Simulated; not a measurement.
# The substitutional impurity F_N in GaN (F-43m) at charge 0, part 2 of 2

One charge state (0) of a substitutional impurity in GaN (F-43m), run in a cell of 54 host atoms with 1 N taken out and 1 F put in.

Plane-wave PAW DFT, r2SCAN; relaxation and single points of a defect supercell.

So far: Set-up; Relaxing the atoms, r2SCAN.

## 3. Single point

Level of this step: plane-wave PAW DFT, r2SCAN; single point of a neutral defect supercell on the structure relaxed with r2SCAN; PAW set soft_1.

This run also reports how far each state near the gap is spread.

q0.point/input.yaml reads:

```yaml
crystal:
  checkpoint: "../q0.relax.run"
  host: checkpoint
basis:
  ecutwfc: 500
  xc_grid: 2
hamiltonian:
  xc: r2scan
  pseudopotentials: { kind: paw, paw: { folder: soft_1 } }
kpoints:
  mp_grid: { grid: [2, 2, 2], shift: [0.5, 0.5, 0.5] }
scf:
  occupations: { method: fixed }
  max_iter: 60
output:
  forces: true
  eigenvalues: true
  charged_corrections:
    epsilon: 6.0
    static_epsilon: 10.56
    defect_position: [0.416667, 0.416667, 0.416667]
  eigenstates: { localisation: true }
  populations: true
  band_densities: [{ bands: [v1, v1] }, { bands: [c1, c1] }]
  write_density: true
  write_potential: true
  volumetric_format: npy
checkpoint:
  read: "../q0.relax.run"
  write: "../q0.point.run"
  compress: false
  write_wavefunctions: false
  write_every: 100000
```

Run with:

```console
> dft run input.yaml --threads 4 --pin off --max-ram 15073MiB --backend cpu --events-out ev --progress --plain --runs-dir out
```

Numbers of over 12 decimals in the logs are rounded to 6 here.

Output:

```text
[...]
crystal.checkpoint: the structure is that of <dir>, a `relax` run, at its step 13: its result, under r2scan at a charge of 0 e; 54 atoms read, 0 with a starting moment; crystal.structure_sha256 for this input is
[...]
Crystal: 54 atoms, lattice volume = 614.353 Å³
Basis set: ecut = 500 eV, 15593 PW (Γ), exchange–correlation on 144×144×144 points (8 copies of the dense FFT grid, shifted against one another)
Bands: 298, of which v1, the nominal top of the filled ones, is band 244 counted from 1 (243 counted from 0)
Symmetry: 1 space group operations
[...]
k-points: 4 of 8 (time reversal used)
[...]
SCF iter   1: F=—  HF=-113183.514125 eV  |F-HF|=—  |Δ(HF+E_count)|=         —  Δρ=1.63e-6  dr2=1.89e-8  dr2_τ=8.89e-10  ethr=1.22e-11  ⟨swp⟩=3.0  Hψ=2938  notcnv=0
[...]
SCF iter   2: F=-113183.514125 eV  HF=-113183.514125 eV  |F-HF|=2.23e-9  |Δ(HF+E_count)|=   3.41e-9  Δρ=1.09e-6  dr2=8.53e-9  dr2_τ=2.05e-10  ethr=3.86e-12  ⟨swp⟩=6.0  Hψ=5950  notcnv=0
SCF 1 converged in 2 iterations: F = -113183.514125 eV  dr2 = 8.53e-9
[...]
SCF converged after 2 iterations
Free energy (F): -113183.514125 eV
[...]
Internal energy: -113183.514125 eV  (E = F + TS)
E sigma→0 (E₀):  -113183.514125 eV
Fermi energy:    10.722844 eV
[...]
--- Forces (eV/Å), atoms counted from 1 ---
  atom   1  Ga     0.00039540    -0.00191507    -0.00231394
  atom   2  N     -0.00063638    -0.00135881     0.00200541
  [... 7 atoms left out ...]
  atom  10  N     -0.00338516    -0.00455788    -0.00505311
  [... 13 atoms left out ...]
  atom  24  N     -0.00336768    -0.00023786     0.00237450
  [... 2 atoms left out ...]
  atom  27  Ga     0.00274522     0.00531330     0.00617001
  atom  28  F     -0.01000786     0.00290098     0.00423238
  atom  29  Ga    -0.00384988    -0.00313123     0.00213253
  [... 2 atoms left out ...]
  atom  32  N      0.00577447    -0.00032346     0.00252359
  atom  33  Ga    -0.00734111    -0.00213282     0.00092035
  atom  34  N      0.00003337     0.00639711     0.00187044
  [... 10 atoms left out ...]
  atom  45  Ga     0.00354538    -0.00436427    -0.00404982
  atom  46  N     -0.00164374    -0.00754515    -0.00810620
  [... 8 atoms left out ...]
  max |Σ_I F_I| component: 5.00e-3 eV/Å
--- Band table (eV) ---
[...]
[... further k-points left out ...]
--- Löwdin populations: 54 sites ---
  site symbol       q [e]
     0     Ga     12.1640
     1      N      5.8055
  [... 7 atoms left out ...]
     9      N      5.8009
  [... 13 atoms left out ...]
    23      N      5.7797
  [... 2 atoms left out ...]
    26     Ga     12.0804
    27      F      7.4373
    28     Ga     12.4409
  [... 2 atoms left out ...]
    31      N      5.7796
    32     Ga     12.4412
    33      N      5.8055
  [... 10 atoms left out ...]
    44     Ga     12.0803
    45      N      5.8008
  [... 8 atoms left out ...]
  spilling = 0.001677 (of n_electrons = 488.000000)
--- Band densities, each state counted as filled ---
  window                                       electrons  max residual (eV)  cut levels
  bands: [v1, v1]                               2.000000             1.5e-9           0
  bands: [c1, c1]                               2.000000             2.7e-5           0
```

Wall time 57 s (4 threads of Intel Xeon Platinum 8375C at 2.90GHz (Ice Lake), shared host); peak memory 4.3 GiB.

States next to the filling edge at the first k-point, on the run's own zero (eigenstates.tsv). The participation number counts the atoms that a state is spread over, of 54; bands count from 0.

| spin | band | energy (eV) | occupation | participation | largest share on | share |
| --- | --- | --- | --- | --- | --- | --- |
| both | 238 | 8.692 | 2.00 | 30.4 | N32 | 0.06 |
| both | 239 | 8.839 | 2.00 | 33.5 | N54 | 0.06 |
| both | 240 | 8.874 | 2.00 | 32.8 | N54 | 0.06 |
| both | 241 | 9.269 | 2.00 | 32.8 | N18 | 0.05 |
| both | 242 | 9.288 | 2.00 | 31.8 | N18 | 0.05 |
| both | 243 | 10.409 | 2.00 | 10.0 | Ga33 | 0.19 |
| both | 244 | 12.442 | 0.00 | 52.1 | Ga27 | 0.03 |
| both | 245 | 13.640 | 0.00 | 41.2 | Ga27 | 0.06 |
| both | 246 | 13.884 | 0.00 | 41.8 | Ga27 | 0.06 |
| both | 247 | 13.933 | 0.00 | 17.2 | Ga29 | 0.14 |
| both | 248 | 14.145 | 0.00 | 49.5 | Ga27 | 0.04 |

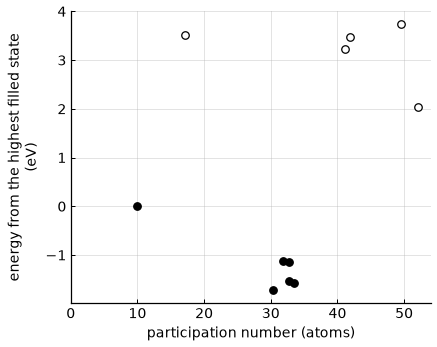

States next to the filling edge at the first k-point: energy against spread. Filled marks are occupied, open marks empty.

Under r2SCAN at the first k-point of a 2×2×2 shifted mesh, the highest filled state is spread over 10 of 54 atoms, and the lowest empty one, 2.03 eV above it, is spread over 52 of 54 atoms.

Valence electrons by atom (Löwdin), nearest atoms first, with the excess over far atoms of the same element, which can also hold differences between inequivalent host sites (the log counts sites from 0):

| atom | distance from the centre (Å) | electrons | excess |
| --- | --- | --- | --- |
| F28 | 0.96 | 7.437 | - |
| Ga33 | 1.80 | 12.441 | 0.274 |
| Ga29 | 1.81 | 12.441 | 0.274 |
| Ga45 | 2.27 | 12.080 | -0.087 |
| Ga27 | 2.27 | 12.080 | -0.087 |
| N32 | 3.07 | 5.780 | -0.027 |
| N24 | 3.08 | 5.780 | -0.027 |
| N46 | 3.18 | 5.801 | -0.005 |

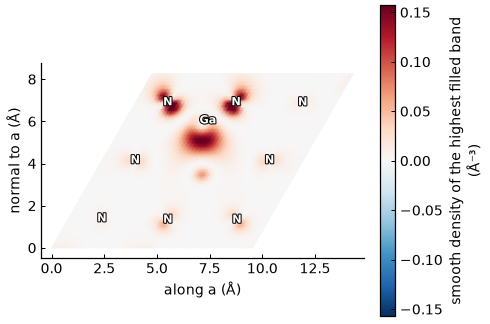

Smooth density of the highest filled band in the ac plane at fractional y = 0.417, through the centre, with atoms of N and Ga within 0.45 Å of it.

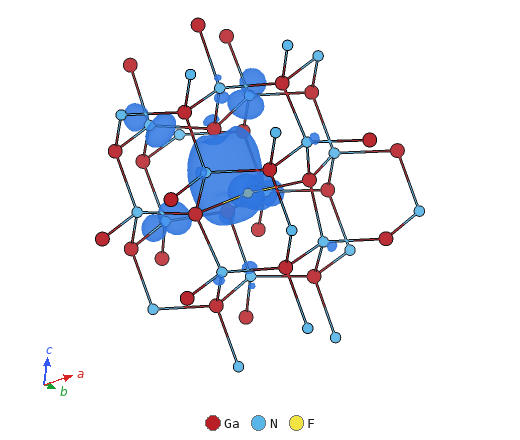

Surfaces of smooth density of the highest filled band = ±0.042 Å⁻³, which hold about 50 % of the integral of its size. The two colours are the two signs. Atoms within 5.5 Å of the centre are drawn.

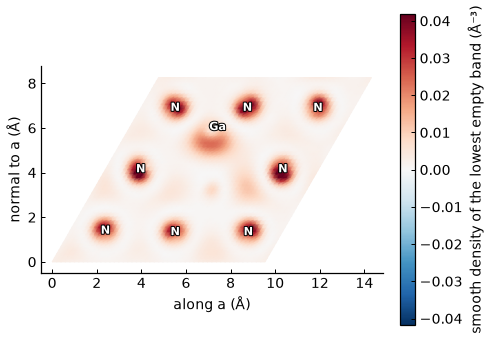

Smooth density of the lowest empty band in the ac plane at fractional y = 0.417, through the centre, with atoms of N and Ga within 0.45 Å of it.

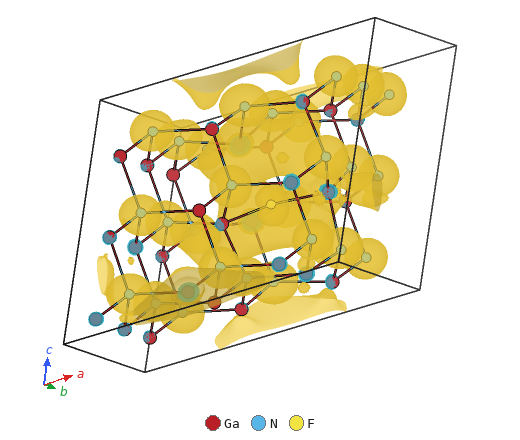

Surfaces of smooth density of the lowest empty band = ±0.0058 Å⁻³, which hold about 50 % of the integral of its size. The two colours are the two signs.

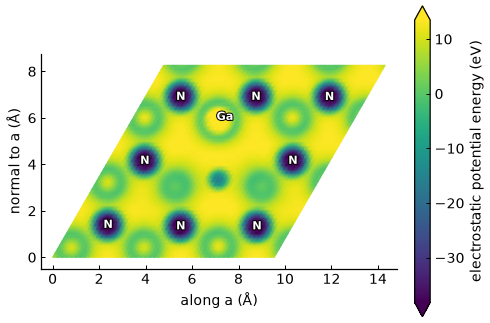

Electrostatic potential energy in the ac plane at fractional y = 0.417, through the centre, with atoms of N and Ga within 0.45 Å of it. With pseudopotentials it is smooth inside the atoms' cores, unlike the true potential.

## 4. Results

| Item | Value |
| --- | --- |
| charge | 0 |
| total moment | none, the run has no spin polarisation |
| energy gained in the first finished relaxation of this state as set up | 3.26 eV, from the randomly displaced start |
| largest displacement from the ideal sites | 0.97 Å |
| neighbours of F28 | Ga 1.88, Ga 1.88, Ga 2.56, Ga 2.56, N 2.66, N 2.66, N 2.66, N 2.66 Å |
| move of F28 off its site | 0.97 Å |
| highest filled state at the first k-point | spread over 10 of 54 atoms |
| lowest empty state at the first k-point | 2.03 eV above it, spread over 52 of 54 atoms |

**Reading.** At charge 0 the cell relaxes by 3.26 eV from its start (a figure that depends in part on that start) in its first finished relaxation; after the last one (r2SCAN) atoms stand up to 0.97 Å from the ideal sites; at the first k-point the highest filled state is spread over 10 of 54 atoms and the lowest empty one lies 2.03 eV above it. place-levels (r2SCAN) holds charge 0 at 0 μB, and puts (+1/0) at 1.92 eV (no change of the lowest state) and (0/−1) at 2.23 eV (with band filling) above the valence top, with a gap of 2.17 eV. The energy fell by 3.264 eV from the randomly displaced start; against the sites as typed, F28 ends farthest off, by 0.97 Å, once the mean shift is taken out. F28 ends 0.96 Å from where it was put, so the defect's name tells the start alone. What this leaves open: r2SCAN makes the gap too small and tends to spread out bound carriers.

[Logs are printed without paths, hosts, clocks, repeated set-up lines and the standing remarks that a program may print on its own settings, such as how far it seeks lower states.]

[Hosts, paths, dates, database ids (printed as entryN), source tags and the programs' standing remarks are cut or masked in the printed files.]

[A defect's name tells the site on which it was built; relaxed atoms can leave that site.]

[For some hosts the program warned that the k-mesh of the response run may be too coarse for force constants and the static dielectric constant; such warnings are not shown here.]
